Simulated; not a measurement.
Elastic-constant calculation of InPd

System: InPd (Pm-3m, 2 atoms in the cell).
Method: DFT, PBEsol, plane waves, PAW, no spin polarisation.

The structure derives from a Materials Project entry. Figures and captions count atoms from 1; the log counts them from 0 in places.

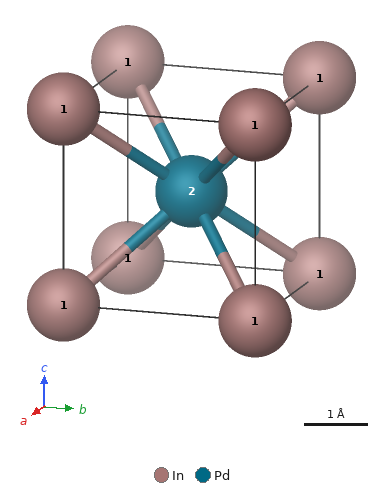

The structure (ball-and-stick view of the cell of the calculation, seen slightly off an axis; atoms are numbered from 1 in the order of the input). Near neighbours in the crystal (not all of them lie inside the picture): In has 8 Pd at 2.81 Å; Pd has 8 In at 2.81 Å.

### Summary

- outcome: converged
- space group (tolerance 0.01 Å): Pm-3m (221)
- electrons treated: 31
- free energy: −12433.1224 eV
- Fermi energy: 17.137 eV
- pressure: 0.02 GPa
- largest force (length of the vector): under 0.001 eV/Å
- hardware: 1 thread of Arm Neoverse V2, 24 GiB of memory available, shared host
- wall time: 66 s
- peak memory: 0.81 GiB

### Remarks

Settings chosen away from the usual ones: scf.n_extra_bands = 32.

### Input file
```yaml
crystal:
  lattice:
    - [3.24676439006, 0.0, 0.0]
    - [0.0, 3.24676439006, 0.0]
    - [0.0, 0.0, 3.24676439006]
  atoms:
    - { symbol: In, position: [0.0, 0.0, 0.0] }
    - { symbol: Pd, position: [0.5, 0.5, 0.5] }
kpoints:
  mp_grid: { grid: [14, 14, 14] }
scf:
  occupations: { method: fermi_dirac, width: 0.05 }
  n_extra_bands: 32
hamiltonian:
  xc: pbesol
  pseudopotentials: { kind: paw }
elastic:
  mode: clamped_ion
  stencil: two_point
  amplitude: 0.005
```

Launched with:
```bash
dft run input.yaml --threads 1 --pin off --max-ram 2560MiB --backend cpu --events-out ev --progress --plain --runs-dir out
```

### What the program printed
```
scf.n_extra_bands = 32 over 16 filled bands (N_el = 31.0): the run solves 48 bands
Engine: dft, aarch64-unknown-linux-gnu
Pseudopotentials: kind: paw
Pseudopotential: In, paw, valence charge 13, recommended cutoff 420 eV (normal), In.paw
Pseudopotential: Pd, paw, valence charge 18, recommended cutoff 420 eV (normal), Pd.paw
Functional definition: PBEsol
  exchange = pbesol_x
  correlation = pbesol_c
Crystal: 2 atoms, lattice volume = 34.226 Å³
Basis set: ecut = 420 eV, 691 PW (Γ)
Bands: 48, of which v1, the nominal top of the filled ones, is band 16 counted from 1 (15 counted from 0)
Symmetry: 48 space group operations
Space group: Pm-3m (ITA 221), of the structure as read, at distance tolerance 3.2e-5 Å
k-points: 120 of 2744
Non-local potential: In, projectors of the file, l = 0: 2, l = 1: 2, l = 2: 2, l = 3: 2
Non-local potential: Pd, projectors of the file, l = 0: 2, l = 1: 2, l = 2: 2, l = 3: 1
PAW form: soft (Blöchl's): semilocal exchange-correlation on the pseudo side does not see the compensation charge
PAW frozen core: In, regenerated for the run's functional, and the local potential with it (the file was generated under x = pbe(κ = 0.804, μ = 0.2195149727645171), c = pbe(β = 0.06672455060314922))
PAW frozen core: Pd, regenerated for the run's functional, and the local potential with it (the file was generated under x = pbe(κ = 0.804, μ = 0.2195149727645171), c = pbe(β = 0.06672455060314922))
PAW one-centre angular grid: In, 590 points (default); XC on 64 Gauss nodes
PAW one-centre angular grid: Pd, 590 points (default); XC on 64 Gauss nodes
Initial density: superposition of atomic densities (neutral atoms: chi_scale 0, normalization atom), corrected by the library's trained network
Initial wavefunctions: pseudopotential atomic-orbital guess
Functional: x = pbesol(κ = 0.804, μ = 0.12345679012345678), c = pbesol(β = 0.046)
SCF iter   1: F=—  HF=-12433.128329 eV  |F-HF|=—  |Δ(HF+E_count)|=         —  Δρ=8.11e-3  dr2=2.33e-2  ethr=1.77e-3  ⟨swp⟩=6.0  Hψ=26924  notcnv=0  defer=1379
preconditioner: auto → none  [metal: Δε(μ)=0.025 eV  Ē_g=35.123 eV  σ=0.050 eV  W_gap=0.13  n_scr=6 (ndim 8)  ℏωp=30.4 eV  f_vac=0.000  D(μ)=0.68/eV (n_scr^D=0)  sad-step TF]
SCF iter   2: F=—  HF=-12433.123958 eV  |F-HF|=—  |Δ(HF+E_count)|=   4.37e-3  Δρ=4.11e-3  dr2=6.82e-3  ethr=7.52e-5  ⟨swp⟩=1.3  Hψ=6772  notcnv=0  defer=2279
SCF iter   3: F=—  HF=-12433.122420 eV  |F-HF|=—  |Δ(HF+E_count)|=   1.54e-3  Δρ=4.43e-4  dr2=1.02e-4  ethr=2.20e-5  ⟨swp⟩=2.5  Hψ=3738  notcnv=0  defer=2279
SCF iter   4: F=—  HF=-12433.122402 eV  |F-HF|=—  |Δ(HF+E_count)|=   1.80e-5  Δρ=2.08e-4  dr2=1.31e-5  ethr=3.28e-7  ⟨swp⟩=2.4  Hψ=3815  notcnv=0  defer=2279
SCF iter   5: F=—  HF=-12433.122400 eV  |F-HF|=—  |Δ(HF+E_count)|=   1.95e-6  Δρ=3.50e-5  dr2=3.01e-7  ethr=4.22e-8  ⟨swp⟩=2.0  Hψ=3269  notcnv=0  defer=2279
SCF iter   6: F=—  HF=-12433.122397 eV  |F-HF|=—  |Δ(HF+E_count)|=   2.76e-6  Δρ=2.39e-6  dr2=1.39e-9  ethr=9.70e-10  ⟨swp⟩=2.1  Hψ=3954  notcnv=0  defer=2279
SCF iter   7: F=—  HF=-12433.122397 eV  |F-HF|=—  |Δ(HF+E_count)|=  1.89e-10  Δρ=1.99e-7  dr2=6.23e-12  ethr=4.48e-12  ⟨swp⟩=2.1  Hψ=4069  notcnv=0  defer=2279
SCF iter   8: F=-12433.122397 eV  HF=-12433.122397 eV  |F-HF|=7.28e-12  |Δ(HF+E_count)|=  3.64e-12  Δρ=1.44e-8  dr2=2.59e-14  ethr=1.00e-12  ⟨swp⟩=10.9  Hψ=37551  notcnv=0
SCF 1 converged in 8 iterations: F = -12433.122397 eV  dr2 = 2.59e-14
  greatest PAW one-centre occupation: 0.999 electrons in one spin orbital (limit 2), on the Pd atom at site 1 (counted from 0), in its partial waves of l = 0
Crystal: 2 atoms, lattice volume = 34.055 Å³
Symmetry: 16 space group operations
k-points: 288 of 2744
Initial density: handed on by an earlier stage of this run
Initial wavefunctions: those handed on with the density
iter 1 solved again at ethr=1.01e-6 eV; its pass at ethr=3.10e-3 eV (dr2=3.14e-4 eV) is discarded
SCF iter   1: F=—  HF=-12433.122036 eV  |F-HF|=—  |Δ(HF+E_count)|=         —  Δρ=8.08e-4  dr2=2.69e-4  ethr=1.01e-6  ⟨swp⟩=2.2  Hψ=47371  notcnv=0  defer=5770
preconditioner: auto → none  [metal: Δε(μ)=0.047 eV  Ē_g=35.255 eV  σ=0.050 eV  W_gap=0.22  n_scr=6 (ndim 8)  ℏωp=30.5 eV  f_vac=0.000  D(μ)=0.63/eV (n_scr^D=0)]
SCF iter   2: F=—  HF=-12433.121986 eV  |F-HF|=—  |Δ(HF+E_count)|=   5.05e-5  Δρ=2.98e-4  dr2=2.52e-5  ethr=8.68e-7  ⟨swp⟩=1.3  Hψ=6601  notcnv=0  defer=5770
SCF iter   3: F=—  HF=-12433.121976 eV  |F-HF|=—  |Δ(HF+E_count)|=   9.42e-6  Δρ=7.75e-5  dr2=2.23e-6  ethr=8.14e-8  ⟨swp⟩=1.0  Hψ=6430  notcnv=0  defer=5770
SCF iter   4: F=—  HF=-12433.121975 eV  |F-HF|=—  |Δ(HF+E_count)|=   1.02e-6  Δρ=9.88e-6  dr2=1.36e-8  ethr=7.21e-9  ⟨swp⟩=2.0  Hψ=7875  notcnv=0  defer=5770
SCF iter   5: F=—  HF=-12433.121975 eV  |F-HF|=—  |Δ(HF+E_count)|=   4.75e-9  Δρ=1.89e-6  dr2=5.22e-10  ethr=4.39e-11  ⟨swp⟩=2.0  Hψ=10870  notcnv=0  defer=5770
SCF iter   6: F=—  HF=-12433.121975 eV  |F-HF|=—  |Δ(HF+E_count)|=  1.27e-11  Δρ=5.76e-7  dr2=3.47e-11  ethr=1.68e-12  ⟨swp⟩=2.2  Hψ=8611  notcnv=0  defer=5770
SCF iter   7: F=—  HF=-12433.121975 eV  |F-HF|=—  |Δ(HF+E_count)|=  5.46e-12  Δρ=5.00e-8  dr2=5.50e-13  ethr=1.12e-13 (applied; sched 1.00e-12)  ⟨swp⟩=2.0  Hψ=10830  notcnv=0  defer=7396
SCF iter   8: F=-12433.121975 eV  HF=-12433.121975 eV  |F-HF|=0.00e0  |Δ(HF+E_count)|=    0.00e0  Δρ=1.03e-8  dr2=1.95e-14  ethr=1.00e-12  ⟨swp⟩=4.0  Hψ=25829  notcnv=0
SCF 2 converged in 8 iterations: F = -12433.121975 eV  dr2 = 1.95e-14
Crystal: 2 atoms, lattice volume = 34.397 Å³
iter 1 solved again at ethr=4.46e-10 eV; its pass at ethr=3.10e-3 eV (dr2=1.38e-7 eV) is discarded
SCF iter   1: F=—  HF=-12433.122033 eV  |F-HF|=—  |Δ(HF+E_count)|=         —  Δρ=1.18e-4  dr2=1.40e-7  ethr=4.46e-10  ⟨swp⟩=2.4  Hψ=52889  notcnv=0  defer=2884
preconditioner: auto → none  [metal: Δε(μ)=0.019 eV  Ē_g=35.089 eV  σ=0.050 eV  W_gap=0.09  n_scr=6 (ndim 8)  ℏωp=30.4 eV  f_vac=0.000  D(μ)=0.66/eV (n_scr^D=0)]
SCF iter   2: F=—  HF=-12433.122034 eV  |F-HF|=—  |Δ(HF+E_count)|=   9.39e-7  Δρ=5.89e-5  dr2=3.23e-8  ethr=4.46e-10  ⟨swp⟩=1.0  Hψ=6358  notcnv=0  defer=2884
SCF iter   3: F=—  HF=-12433.122034 eV  |F-HF|=—  |Δ(HF+E_count)|=   3.15e-7  Δρ=2.22e-6  dr2=6.00e-10  ethr=1.04e-10  ⟨swp⟩=1.0  Hψ=6358  notcnv=0  defer=2884
SCF iter   4: F=—  HF=-12433.122034 eV  |F-HF|=—  |Δ(HF+E_count)|=  5.46e-12  Δρ=2.98e-7  dr2=5.16e-12  ethr=1.93e-12  ⟨swp⟩=2.0  Hψ=8959  notcnv=0  defer=2884
SCF iter   5: F=—  HF=-12433.122034 eV  |F-HF|=—  |Δ(HF+E_count)|=  1.82e-12  Δρ=4.20e-8  dr2=1.65e-13  ethr=1.66e-14 (applied; sched 1.00e-12)  ⟨swp⟩=2.3  Hψ=9168  notcnv=0  defer=7320
SCF iter   6: F=-12433.122034 eV  HF=-12433.122034 eV  |F-HF|=0.00e0  |Δ(HF+E_count)|=  3.64e-12  Δρ=2.62e-9  dr2=7.25e-16  ethr=1.00e-12  ⟨swp⟩=3.6  Hψ=24021  notcnv=0
SCF 3 converged in 6 iterations: F = -12433.122034 eV  dr2 = 7.25e-16
Crystal: 2 atoms, lattice volume = 34.225 Å³
Symmetry: 8 space group operations
k-points: 456 of 2744
iter 1 solved again at ethr=1.04e-7 eV; its pass at ethr=3.10e-3 eV (dr2=3.23e-5 eV) is discarded
SCF iter   1: F=—  HF=-12433.122238 eV  |F-HF|=—  |Δ(HF+E_count)|=         —  Δρ=3.26e-4  dr2=9.81e-6  ethr=1.04e-7  ⟨swp⟩=3.1  Hψ=75581  notcnv=0  defer=10293
preconditioner: auto → none  [metal: Δε(μ)=0.044 eV  Ē_g=35.173 eV  σ=0.050 eV  W_gap=0.22  n_scr=6 (ndim 8)  ℏωp=30.4 eV  f_vac=0.000  D(μ)=0.65/eV (n_scr^D=0)]
SCF iter   2: F=—  HF=-12433.122238 eV  |F-HF|=—  |Δ(HF+E_count)|=   1.14e-7  Δρ=1.47e-4  dr2=1.81e-6  ethr=3.16e-8  ⟨swp⟩=1.0  Hψ=10037  notcnv=0  defer=10293
SCF iter   3: F=—  HF=-12433.122236 eV  |F-HF|=—  |Δ(HF+E_count)|=   2.62e-6  Δρ=1.04e-5  dr2=7.50e-9  ethr=5.83e-9  ⟨swp⟩=1.3  Hψ=11953  notcnv=0  defer=10293
SCF iter   4: F=—  HF=-12433.122236 eV  |F-HF|=—  |Δ(HF+E_count)|=   2.64e-9  Δρ=1.09e-6  dr2=2.61e-10  ethr=2.42e-11  ⟨swp⟩=2.2  Hψ=16109  notcnv=0  defer=10293
SCF iter   5: F=—  HF=-12433.122236 eV  |F-HF|=—  |Δ(HF+E_count)|=  7.46e-11  Δρ=2.81e-7  dr2=1.33e-11  ethr=8.40e-13 (applied; sched 1.00e-12)  ⟨swp⟩=2.2  Hψ=15424  notcnv=0  defer=10421
SCF iter   6: F=—  HF=-12433.122236 eV  |F-HF|=—  |Δ(HF+E_count)|=    0.00e0  Δρ=5.48e-8  dr2=4.71e-13  ethr=4.29e-14 (applied; sched 1.00e-12)  ⟨swp⟩=2.0  Hψ=12382  notcnv=0  defer=11852
SCF iter   7: F=-12433.122236 eV  HF=-12433.122236 eV  |F-HF|=0.00e0  |Δ(HF+E_count)|=    0.00e0  Δρ=9.98e-9  dr2=1.75e-14  ethr=1.00e-12  ⟨swp⟩=4.0  Hψ=40838  notcnv=0
SCF 4 converged in 7 iterations: F = -12433.122236 eV  dr2 = 1.75e-14
iter 1 solved again at ethr=1.88e-10 eV; its pass at ethr=3.10e-3 eV (dr2=5.83e-8 eV) is discarded
SCF iter   1: F=—  HF=-12433.122235 eV  |F-HF|=—  |Δ(HF+E_count)|=         —  Δρ=5.80e-5  dr2=5.91e-8  ethr=1.88e-10  ⟨swp⟩=2.4  Hψ=74568  notcnv=0  defer=8508
preconditioner: auto → none  [metal: Δε(μ)=0.045 eV  Ē_g=35.173 eV  σ=0.050 eV  W_gap=0.22  n_scr=6 (ndim 8)  ℏωp=30.4 eV  f_vac=0.000  D(μ)=0.65/eV (n_scr^D=0)]
SCF iter   2: F=—  HF=-12433.122235 eV  |F-HF|=—  |Δ(HF+E_count)|=   2.80e-7  Δρ=2.90e-5  dr2=1.19e-8  ethr=1.88e-10  ⟨swp⟩=1.0  Hψ=10036  notcnv=0  defer=8508
SCF iter   3: F=—  HF=-12433.122236 eV  |F-HF|=—  |Δ(HF+E_count)|=   9.51e-8  Δρ=2.48e-6  dr2=4.94e-10  ethr=3.85e-11  ⟨swp⟩=1.0  Hψ=10036  notcnv=0  defer=8508
SCF iter   4: F=—  HF=-12433.122236 eV  |F-HF|=—  |Δ(HF+E_count)|=  3.66e-10  Δρ=3.02e-7  dr2=5.50e-12  ethr=1.59e-12  ⟨swp⟩=2.0  Hψ=14245  notcnv=0  defer=8508
SCF iter   5: F=—  HF=-12433.122236 eV  |F-HF|=—  |Δ(HF+E_count)|=  7.28e-12  Δρ=4.15e-8  dr2=1.89e-13  ethr=1.77e-14 (applied; sched 1.00e-12)  ⟨swp⟩=2.1  Hψ=14311  notcnv=0  defer=11717
SCF iter   6: F=-12433.122236 eV  HF=-12433.122236 eV  |F-HF|=0.00e0  |Δ(HF+E_count)|=    0.00e0  Δρ=3.52e-9  dr2=1.65e-15  ethr=1.00e-12  ⟨swp⟩=3.7  Hψ=38681  notcnv=0
SCF 5 converged in 6 iterations: F = -12433.122236 eV  dr2 = 1.65e-15
SCF converged after 8 iterations
Free energy (F): -12433.122397 eV
Harris-Foulkes:  -12433.122397 eV  (|F-HF|=7.28e-12)
Internal energy: -12433.116955 eV  (E = F + TS)
E sigma→0 (E₀):  -12433.119676 eV
Entropy (-TS):   -0.005441 eV (-2.721 meV/atom)
Fermi energy:    17.136560 eV
--- Per-component energies (eV) ---
  E_band       = -135.144468
  E_kinetic    = 760.973031
  E_local      = -2855.296530  (includes V_loc(G=0)·N_el)
  E_nonlocal   = 588.587731
  E_hartree    = 1159.731570
  E_xc         = -382.221394
  E_vxc        = -312.628718  (∫ρ·V_xc dr)
  E_paw        = -7771.310205  (= ΣΔE_a)
  E_vpaw       = -636.243352  (= ΣTr[D̂ρ^β])
  E_aug_tail   = 0.000224  (compensation charges beyond the density's cutoff)
  E_ewald      = -3934.119809
  E_core_change = 0.538427  (= ΣΔE_core)
  E_smearing   = -0.005441  (= −TS)
  E_closure    = 0.000000  (closes the sum)
  Σ components = -12433.122397   (vs F -12433.122397, Δ=0.00e0)
--- Forces (eV/Å), atoms counted from 1 ---
  atom   1  In    -0.00000000     0.00000000     0.00000000
  atom   2  Pd     0.00000000     0.00000000    -0.00000000
  max |Σ_I F_I| component: 7.13e-29 eV/Å
--- Stress (GPa, compression-positive) ---
        0.022569       0.000000       0.000000
        0.000000       0.022569       0.000000
        0.000000       0.000000       0.022569
  P = ⅓ Tr σ = 0.0226 GPa (0.226 kbar)
--- Band table (eV; the first three rows and the last of 120) ---
  k-point 0: bands = ["-67.4464", "-33.2116", "-33.2116", "-33.2116", "2.1384", "2.1384", "2.5801", "2.5801", "2.5801", "6.7760", "13.1498", "13.1498", "14.7544", "14.7544", "14.7544", "21.2882", "21.2882", "21.2882", "26.7267", "27.8235", "27.8235", "33.0255", "33.0255", "33.0255", "38.2161", "38.2161", "38.2161", "39.5883", "39.5883", "41.1307", "41.3180", "41.3180", "41.3180", "49.3503", "49.3503", "49.3503", "49.5222", "54.1917", "54.1917", "54.1917", "55.7011", "55.7011", "55.7011", "57.4801", "57.4801", "57.4801", "58.5838", "61.7612"]
  k-point 1: bands = ["-67.4463", "-33.2134", "-33.2115", "-33.2115", "2.1416", "2.1572", "2.5744", "2.5744", "2.5819", "6.8590", "13.1500", "13.1647", "14.6888", "14.6888", "14.7502", "20.7033", "21.4577", "21.4577", "26.9917", "27.7890", "28.2743", "32.8474", "33.0622", "33.0622", "36.9904", "37.6141", "37.6141", "39.9846", "40.5762", "40.8531", "41.5619", "41.9761", "41.9761", "48.9382", "48.9382", "49.1529", "49.8624", "54.0765", "54.0765", "54.3544", "55.3293", "55.8512", "55.8512", "57.4328", "57.8654", "57.8654", "59.0465", "61.8015"]
  k-point 2: bands = ["-67.4461", "-33.2183", "-33.2111", "-33.2111", "2.1506", "2.2098", "2.5586", "2.5586", "2.5869", "7.1073", "13.1503", "13.1913", "14.5160", "14.5160", "14.7386", "19.4576", "21.9417", "21.9417", "27.1597", "27.6892", "29.7655", "32.4331", "33.0569", "33.0569", "35.2157", "36.6215", "36.6215", "40.4982", "41.0497", "41.6515", "41.8245", "43.2477", "43.2477", "47.8701", "47.8701", "48.7322", "50.6295", "53.8020", "53.8020", "54.5196", "54.8336", "56.2956", "56.2956", "57.2709", "58.7328", "58.7328", "60.2106", "61.9114"]
  k-point 119: bands = ["-67.4413", "-33.2408", "-33.2408", "-33.2408", "2.2867", "2.2867", "2.2867", "2.8122", "2.8122", "12.0483", "12.0483", "12.0483", "15.3969", "15.3969", "17.0473", "20.8697", "20.8697", "20.8697", "21.5624", "21.5624", "21.5624", "22.8135", "42.3232", "42.3232", "42.3232", "42.7783", "42.7783", "42.7783", "43.5333", "43.5333", "43.5333", "43.6712", "43.6712", "43.6712", "49.4810", "49.4810", "50.9370", "51.5404", "52.4884", "52.4884", "52.4884", "54.1098", "54.1098", "54.1098", "55.4012", "55.4012", "61.2982", "61.2982"]
--- Elastic constants: 2 strain directions × 2 members + reference (group order 48) ---
  dense FFT box of the reference and of every strained cell: 24×24×24
  strains applied: 11, 23; error gains: componentwise 1.00 (the most a stress slope's error grows in a printed constant), spectral 1.73 (1 for all six strains in a standard setting)
  C = ∂σ_k/∂η_j (tension-positive GPa; Voigt order 11 22 33 23 13 12):
       147.798    131.402    131.402     -0.000     -0.000     -0.000
       131.402    147.798    131.402     -0.000     -0.000     -0.000
       131.402    131.402    147.798     -0.000     -0.000     -0.000
         0.000     -0.000     -0.000     61.025      0.000      0.000
         0.000      0.000     -0.000      0.000     61.025      0.000
         0.000      0.000     -0.000      0.000      0.000     61.025
  reference stress σ⁰ (GPa):     -0.023     -0.023     -0.023     -0.000     -0.000     -0.000
  C* (energy form; C + prestress term) asymmetry max|C*_kj − C*_jk| = 2.842e-14 GPa — a small one proves nothing (zero by symmetry where the batch's group is 432, −43m or m−3m); a large one is finite-difference/SCF noise where every solve meets its electron count
  moduli (Voigt/Reuss/Hill, GPa): K = 136.87/136.87/136.87   G = 39.89/17.06/28.48   E = 79.89   ν = 0.403
  mechanically stable: yes (min eigenvalue of sym C = 16.40 GPa)
  strain η (Voigt 11):  stress-route row diagonal C_11 = 147.80 GPa, energy-path curvature d²(F+E_count+ΔE)/dδ²/Ω₀ = 147.44 GPa
         δ    σ_11 (GPa)             F (eV)   n_scf  n_hpsi   n_pw
    -5.000e-3      -0.7752      -12433.1219753       8  129351    691
     5.000e-3       0.7028      -12433.1220341       6  112687    695
  strain η (Voigt 23):  stress-route row diagonal C_44 = 61.03 GPa, energy-path curvature d²(F+E_count+ΔE)/dδ²/Ω₀ = 61.04 GPa
         δ    σ_23 (GPa)             F (eV)   n_scf  n_hpsi   n_pw
    -5.000e-3      -0.3051      -12433.1222356       7  190106    691
     5.000e-3       0.3051      -12433.1222356       6  169627    691
```
